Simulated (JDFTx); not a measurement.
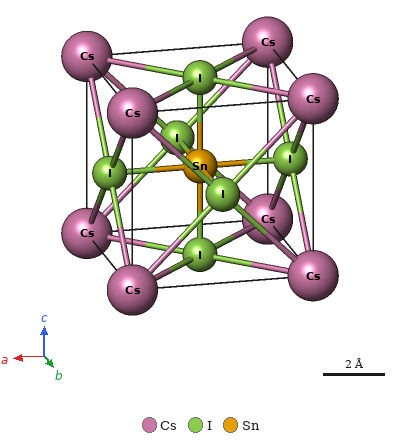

Fig. 1: The input geometry (ball-and-stick view of the cell of the calculation, seen at an oblique angle). An atom can appear more than once, as a periodic image. Near neighbours in the periodic cell (some may lie outside the picture): Cs has 12 I at 4.39 Å; I has 4 Cs at 4.39 Å and 2 Sn at 3.10 Å; Sn has 6 I at 3.10 Å.

# Geometry relaxation of CsSnI3 (part 1 of 3)

CsSnI3 (Pm-3m, 5 atoms in the cell), computed with Kohn-Sham DFT of a periodic cell, LDA, PseudoDojo-SR-LDA-0.4.1-standard, no spin polarisation (JDFTx 1.7.0 (patched build)).

The structure derives from an entry of the Crystallography Open Database.

## Input file
```
lattice \
    6.2057000000     0.0000000000     0.0000000000 \
    0.0000000000     6.2057000000     0.0000000000 \
    0.0000000000     0.0000000000     6.2057000000
latt-scale 1.889726124626 1.889726124626 1.889726124626
coords-type Lattice
ion Cs     0.0000000000     0.0000000000     0.0000000000 1
ion I      0.5000000000     0.5000000000     0.0000000000 1
ion I      0.5000000000     0.0000000000     0.5000000000 1
ion I      0.0000000000     0.5000000000     0.5000000000 1
ion Sn     0.5000000000     0.5000000000     0.5000000000 1

ion-species pseudo/Cs.upf
ion-species pseudo/I.upf
ion-species pseudo/Sn.upf
elec-cutoff 36 288
elec-ex-corr lda-PW
kpoint-folding 3 3 3
elec-smearing Fermi 0.0018374661
elec-n-bands 30
electronic-SCF nIterations 100 energyDiffThreshold 1e-09
electronic-minimize nIterations 30 energyDiffThreshold 1e-7
forces-output-coords Cartesian
lattice-minimize nIterations 40 energyDiffThreshold 1e-6

dump-name run.$VAR
dump End Ecomponents EigStats BandEigs Kpoints Forces Stress ElecDensity Dtot KEdensity
```

Run on 1 thread of Arm Neoverse V1, 24 GiB of memory available, shared host.

Run as:
```bash
jdftx -c 1 -i CsSnI3.in -o CsSnI3.out
```

## Log
```
*************** JDFTx 1.7.0 (patched build) ***************

Input parsed successfully to the following command list (including defaults):
[... the input with its defaults ...]

---------- Setting up symmetries ----------

Found 48 point-group symmetries of the bravais lattice
Found 48 space-group symmetries with basis
Applied RMS atom displacement 0 bohrs to make symmetries exact.

---------- Initializing the Grid ----------
R =
[      11.7271            0            0  ]
[            0      11.7271            0  ]
[            0            0      11.7271  ]
unit cell volume = 1612.76
G =
[   0.535785          0          0  ]
[          0   0.535785          0  ]
[          0          0   0.535785  ]
Minimum fftbox size, Smin = [  92  92  92  ]
Chosen fftbox size, S = [  96  96  96  ]

---------- Initializing tighter grid for wavefunction operations ----------
R =
[      11.7271            0            0  ]
[            0      11.7271            0  ]
[            0            0      11.7271  ]
unit cell volume = 1612.76
G =
[   0.535785          0          0  ]
[          0   0.535785          0  ]
[          0          0   0.535785  ]
Minimum fftbox size, Smin = [  64  64  64  ]
Chosen fftbox size, S = [  64  64  64  ]

---------- Exchange Correlation functional ----------
Initalized Slater LDA exchange.
Initalized Perdew-Wang LDA correlation.

---------- Setting up pseudopotentials ----------
Width of ionic core gaussian charges (only for fluid interactions / plotting) set to 0

Reading pseudopotential file 'pseudo/Cs.upf':
  'Cs' pseudopotential, 'SLA  PW   NOGX NOGC' functional
  Generated using ONCVPSP code by D. R. Hamann
  9 valence electrons, 3 orbitals, 8 projectors, 1001 radial grid points, with lMax = 3
    5S    l: 0   occupation:  2.0   eigenvalue: -0.988495
    5P    l: 1   occupation:  6.0   eigenvalue: -0.500015
    6S    l: 0   occupation:  1.0   eigenvalue: -0.081769
  WARNING: large normalization error in atomic orbital 2s (integral: 0.969179).
  Core radius for overlap checks: 2.04 bohrs.

Reading pseudopotential file 'pseudo/I.upf':
  'I' pseudopotential, 'SLA  PW   NOGX NOGC' functional
  Generated using ONCVPSP code by D. R. Hamann
  7 valence electrons, 2 orbitals, 6 projectors, 1001 radial grid points, with lMax = 2
    5S    l: 0   occupation:  2.0   eigenvalue: -0.648701
    5P    l: 1   occupation:  5.0   eigenvalue: -0.266021
  Core radius for overlap checks: 2.24 bohrs.

Reading pseudopotential file 'pseudo/Sn.upf':
  'Sn' pseudopotential, 'SLA  PW   NOGX NOGC' functional
  Generated using ONCVPSP code by D. R. Hamann
  14 valence electrons, 3 orbitals, 6 projectors, 1001 radial grid points, with lMax = 2
    4D    l: 2   occupation: 10.0   eigenvalue: -0.951956
    5S    l: 0   occupation:  2.0   eigenvalue: -0.397282
    5P    l: 1   occupation:  2.0   eigenvalue: -0.142135
  Core radius for overlap checks: 2.33 bohrs.

Initialized 3 species with 5 total atoms.

Folded 1 k-points by 3x3x3 to 27 k-points.

---------- Setting up k-points, bands, fillings ----------
Reduced to 4 k-points under symmetry.
Computing the number of bands and number of electrons
Calculating initial fillings.
nElectrons:  44.000000   nBands: 30   nStates: 4

----- Setting up reduced wavefunction bases (one per k-point) -----
average nbasis = 16634.926 , ideal nbasis = 16638.596

---------- Setting up ewald sum ----------
Optimum gaussian width for ewald sums = 3.577706 bohr.
Real space sum over 729 unit cells with max indices [  4  4  4  ]
Reciprocal space sum over 2197 terms with max indices [  6  6  6  ]

---------- Allocating electronic variables ----------
Initializing wave functions:  linear combination of atomic orbitals
Note: number of bands (30) exceeds available atomic orbitals (26)
Cs pseudo-atom occupations:   s ( 2 1 )  p ( 6 )
I pseudo-atom occupations:   s ( 2 )  p ( 5 )
Sn pseudo-atom occupations:   s ( 2 )  p ( 2 )  d ( 10 )
	FillingsUpdate:  mu: +0.161060157  nElectrons: 44.000000
LCAOMinimize: Iter:   0  F: -123.6183688736977899  |grad|_K:  3.919e-03  alpha:  1.000e+00
	FillingsUpdate:  mu: +0.158232492  nElectrons: 44.000000
LCAOMinimize: Iter:   1  F: -123.6351676800854307  |grad|_K:  3.867e-04  alpha:  5.223e-01  linmin: -2.064e-01  cgtest:  6.790e-01
LCAOMinimize: Encountered beta<0, resetting CG.
[... 7 lines of inner loops ...]
	FillingsUpdate:  mu: +0.157296755  nElectrons: 44.000000
LCAOMinimize: Iter:   5  F: -123.6353809550692233  |grad|_K:  2.717e-08  alpha:  7.191e-01  linmin: -1.862e-02  cgtest:  1.004e-01
LCAOMinimize: Encountered beta<0, resetting CG.
LCAOMinimize: Converged (|Delta F|<1.000000e-06 for 2 iters).

--------- Lattice Minimization ---------

-------- Electronic minimization -----------
Will mix electronic density at each iteration.
	FillingsUpdate:  mu: +0.157296755  nElectrons: 44.000000
	FillingsUpdate:  mu: +0.149061459  nElectrons: 44.000000
SCF: Cycle:  0   F: -123.700311548132987   dF: -6.493e-02   |Residual|: 8.503e-02   |deigs|: 9.198e-02
	FillingsUpdate:  mu: +0.144749846  nElectrons: 44.000000
SCF: Cycle:  1   F: -123.712407547947763   dF: -1.210e-02   |Residual|: 3.847e-02   |deigs|: 1.165e-02
	FillingsUpdate:  mu: +0.143609436  nElectrons: 44.000000
SCF: Cycle:  2   F: -123.714866284416601   dF: -2.459e-03   |Residual|: 8.065e-03   |deigs|: 4.959e-03
	FillingsUpdate:  mu: +0.143352987  nElectrons: 44.000000
SCF: Cycle:  3   F: -123.714916211963683   dF: -4.993e-05   |Residual|: 2.630e-03   |deigs|: 1.302e-03
	FillingsUpdate:  mu: +0.142771061  nElectrons: 44.000000
SCF: Cycle:  4   F: -123.714936374462269   dF: -2.016e-05   |Residual|: 1.595e-03   |deigs|: 1.417e-03
	FillingsUpdate:  mu: +0.142594690  nElectrons: 44.000000
SCF: Cycle:  5   F: -123.714941912676636   dF: -5.538e-06   |Residual|: 4.232e-04   |deigs|: 2.046e-04
	FillingsUpdate:  mu: +0.142417292  nElectrons: 44.000000
SCF: Cycle:  6   F: -123.714944632198893   dF: -2.720e-06   |Residual|: 2.063e-04   |deigs|: 1.946e-04
	FillingsUpdate:  mu: +0.142418645  nElectrons: 44.000000
SCF: Cycle:  7   F: -123.714946829171453   dF: -2.197e-06   |Residual|: 1.129e-04   |deigs|: 9.053e-05
	FillingsUpdate:  mu: +0.142407152  nElectrons: 44.000000
SCF: Cycle:  8   F: -123.714947873372466   dF: -1.044e-06   |Residual|: 6.215e-05   |deigs|: 3.986e-05
	FillingsUpdate:  mu: +0.142408606  nElectrons: 44.000000
SCF: Cycle:  9   F: -123.714948936410096   dF: -1.063e-06   |Residual|: 2.120e-05   |deigs|: 3.255e-05
	FillingsUpdate:  mu: +0.142405790  nElectrons: 44.000000
SCF: Cycle: 10   F: -123.714949473767930   dF: -5.374e-07   |Residual|: 1.723e-05   |deigs|: 1.610e-05
	FillingsUpdate:  mu: +0.142407335  nElectrons: 44.000000
SCF: Cycle: 11   F: -123.714950095565101   dF: -6.218e-07   |Residual|: 5.657e-06   |deigs|: 2.540e-05
	FillingsUpdate:  mu: +0.142407212  nElectrons: 44.000000
SCF: Cycle: 12   F: -123.714950364277200   dF: -2.687e-07   |Residual|: 5.794e-06   |deigs|: 9.908e-06
	FillingsUpdate:  mu: +0.142406955  nElectrons: 44.000000
SCF: Cycle: 13   F: -123.714950570382271   dF: -2.061e-07   |Residual|: 5.285e-06   |deigs|: 6.632e-06
	FillingsUpdate:  mu: +0.142406741  nElectrons: 44.000000
SCF: Cycle: 14   F: -123.714950757946738   dF: -1.876e-07   |Residual|: 5.420e-06   |deigs|: 5.841e-06
	FillingsUpdate:  mu: +0.142406714  nElectrons: 44.000000
SCF: Cycle: 15   F: -123.714950875040302   dF: -1.171e-07   |Residual|: 6.049e-06   |deigs|: 4.722e-06
	FillingsUpdate:  mu: +0.142407466  nElectrons: 44.000000
SCF: Cycle: 16   F: -123.714951010342816   dF: -1.353e-07   |Residual|: 8.703e-06   |deigs|: 1.164e-05
	FillingsUpdate:  mu: +0.142406587  nElectrons: 44.000000
SCF: Cycle: 17   F: -123.714951072549113   dF: -6.221e-08   |Residual|: 6.726e-06   |deigs|: 5.849e-06
	FillingsUpdate:  mu: +0.142406985  nElectrons: 44.000000
SCF: Cycle: 18   F: -123.714951134405482   dF: -6.186e-08   |Residual|: 8.200e-06   |deigs|: 3.453e-06
	FillingsUpdate:  mu: +0.142406774  nElectrons: 44.000000
SCF: Cycle: 19   F: -123.714951168758134   dF: -3.435e-08   |Residual|: 8.224e-06   |deigs|: 2.264e-06
	FillingsUpdate:  mu: +0.142406643  nElectrons: 44.000000
SCF: Cycle: 20   F: -123.714951206286656   dF: -3.753e-08   |Residual|: 8.562e-06   |deigs|: 2.900e-06
	FillingsUpdate:  mu: +0.142405990  nElectrons: 44.000000
SCF: Cycle: 21   F: -123.714951225852218   dF: -1.957e-08   |Residual|: 7.827e-06   |deigs|: 2.187e-06
	FillingsUpdate:  mu: +0.142406390  nElectrons: 44.000000
SCF: Cycle: 22   F: -123.714951251181930   dF: -2.533e-08   |Residual|: 9.468e-06   |deigs|: 4.343e-06
	FillingsUpdate:  mu: +0.142405972  nElectrons: 44.000000
SCF: Cycle: 23   F: -123.714951261409993   dF: -1.023e-08   |Residual|: 8.499e-06   |deigs|: 1.851e-06
	FillingsUpdate:  mu: +0.142406719  nElectrons: 44.000000
SCF: Cycle: 24   F: -123.714951272560882   dF: -1.115e-08   |Residual|: 1.052e-05   |deigs|: 1.515e-06
	FillingsUpdate:  mu: +0.142407192  nElectrons: 44.000000
SCF: Cycle: 25   F: -123.714951278341260   dF: -5.780e-09   |Residual|: 1.140e-05   |deigs|: 9.984e-07
	FillingsUpdate:  mu: +0.142405441  nElectrons: 44.000000
SCF: Cycle: 26   F: -123.714951287066270   dF: -8.725e-09   |Residual|: 7.890e-06   |deigs|: 3.050e-06
	FillingsUpdate:  mu: +0.142404604  nElectrons: 44.000000
SCF: Cycle: 27   F: -123.714951290254447   dF: -3.188e-09   |Residual|: 6.424e-06   |deigs|: 1.424e-06
	FillingsUpdate:  mu: +0.142404191  nElectrons: 44.000000
SCF: Cycle: 28   F: -123.714951294757213   dF: -4.503e-09   |Residual|: 5.403e-06   |deigs|: 1.404e-06
	FillingsUpdate:  mu: +0.142405053  nElectrons: 44.000000
SCF: Cycle: 29   F: -123.714951296358336   dF: -1.601e-09   |Residual|: 6.734e-06   |deigs|: 1.318e-06
	FillingsUpdate:  mu: +0.142405316  nElectrons: 44.000000
SCF: Cycle: 30   F: -123.714951298736722   dF: -2.378e-09   |Residual|: 7.462e-06   |deigs|: 7.824e-07
	FillingsUpdate:  mu: +0.142404829  nElectrons: 44.000000
SCF: Cycle: 31   F: -123.714951299719559   dF: -9.828e-10   |Residual|: 6.229e-06   |deigs|: 8.206e-07
	FillingsUpdate:  mu: +0.142403333  nElectrons: 44.000000
SCF: Cycle: 32   F: -123.714951300696967   dF: -9.774e-10   |Residual|: 3.480e-06   |deigs|: 2.121e-06
SCF: Converged (|Delta E|<1.000000e-09 for 2 iters).

Setting wave functions to eigenvectors of Hamiltonian
# Lattice vectors:
R =
[      11.7271            0            0  ]
[            0      11.7271            0  ]
[            0            0      11.7271  ]
unit cell volume = 1612.76

# Strain tensor in Cartesian coordinates:
[            0            0            0  ]
[            0            0            0  ]
[            0            0            0  ]

# Stress tensor in Cartesian coordinates [Eh/a0^3]:
[  6.13325e-05            0            0  ]
[            0  6.13325e-05            0  ]
[            0            0  6.13325e-05  ]

# Ionic positions in lattice coordinates:
ion Cs   0.000000000000000   0.000000000000000   0.000000000000000 1
ion I   0.500000000000000   0.500000000000000   0.000000000000000 1
ion I   0.500000000000000   0.000000000000000   0.500000000000000 1
ion I   0.000000000000000   0.500000000000000   0.500000000000000 1
ion Sn   0.500000000000000   0.500000000000000   0.500000000000000 1

# Forces in Cartesian coordinates:
force Cs  -0.000000000000000   0.000000000000000  -0.000000000000000 1
force I  -0.000000000000000  -0.000000000000000  -0.000000000000000 1
force I  -0.000000000000000  -0.000000000000000   0.000000000000000 1
force I   0.000000000000000  -0.000000000000000   0.000000000000000 1
force Sn   0.000000000000000  -0.000000000000000   0.000000000000000 1

# Energy components:
   Eewald =      -79.0037119754774864
       EH =       38.0713998583398094
     Eloc =     -108.3994001307821833
      Enl =      -12.8366334545485117
      Exc =      -40.4271333853131480
 Exc_core =       17.5183356218401087
       KE =       61.3621921652444229
-------------------------------------
     Etot =     -123.7149513006969670
       TS =        0.0000000000000051
-------------------------------------
        F =     -123.7149513006969670

LatticeMinimize: Iter:   0  F: -123.714951300696967  |grad|_K:  1.461e-02

#--- Lowdin population analysis ---
# oxidation-state Cs +0.706
# oxidation-state I -0.245 -0.245 -0.245
# oxidation-state Sn +0.176

-------- Electronic minimization -----------
Will mix electronic density at each iteration.
	FillingsUpdate:  mu: +0.142403333  nElectrons: 44.000000
	FillingsUpdate:  mu: +0.143218252  nElectrons: 44.000000
SCF: Cycle:  0   F: -123.715162773445414   dF: -4.536e-06   |Residual|: 1.767e-04   |deigs|: 9.636e-06
	FillingsUpdate:  mu: +0.143220619  nElectrons: 44.000000
SCF: Cycle:  1   F: -123.715162822473857   dF: -4.903e-08   |Residual|: 9.069e-05   |deigs|: 1.755e-05
	FillingsUpdate:  mu: +0.143223578  nElectrons: 44.000000
SCF: Cycle:  2   F: -123.715162832931526   dF: -1.046e-08   |Residual|: 3.168e-05   |deigs|: 1.569e-05
	FillingsUpdate:  mu: +0.143224777  nElectrons: 44.000000
SCF: Cycle:  3   F: -123.715162834858660   dF: -1.927e-09   |Residual|: 2.260e-05   |deigs|: 2.450e-06
	FillingsUpdate:  mu: +0.143228491  nElectrons: 44.000000
SCF: Cycle:  4   F: -123.715162836106998   dF: -1.248e-09   |Residual|: 8.971e-06   |deigs|: 6.583e-06
	FillingsUpdate:  mu: +0.143228752  nElectrons: 44.000000
SCF: Cycle:  5   F: -123.715162836573541   dF: -4.665e-10   |Residual|: 5.447e-06   |deigs|: 8.486e-07
	FillingsUpdate:  mu: +0.143230662  nElectrons: 44.000000
SCF: Cycle:  6   F: -123.715162836993187   dF: -4.196e-10   |Residual|: 6.048e-06   |deigs|: 1.547e-06
SCF: Converged (|Delta E|<1.000000e-09 for 2 iters).

Setting wave functions to eigenvectors of Hamiltonian
LatticeMinimize: 	Wolfe criterion not satisfied: alpha: 1  (E-E0)/|gdotd0|: -0.991115  gdotd/gdotd0: 0.981888 (taking cubic step)
```
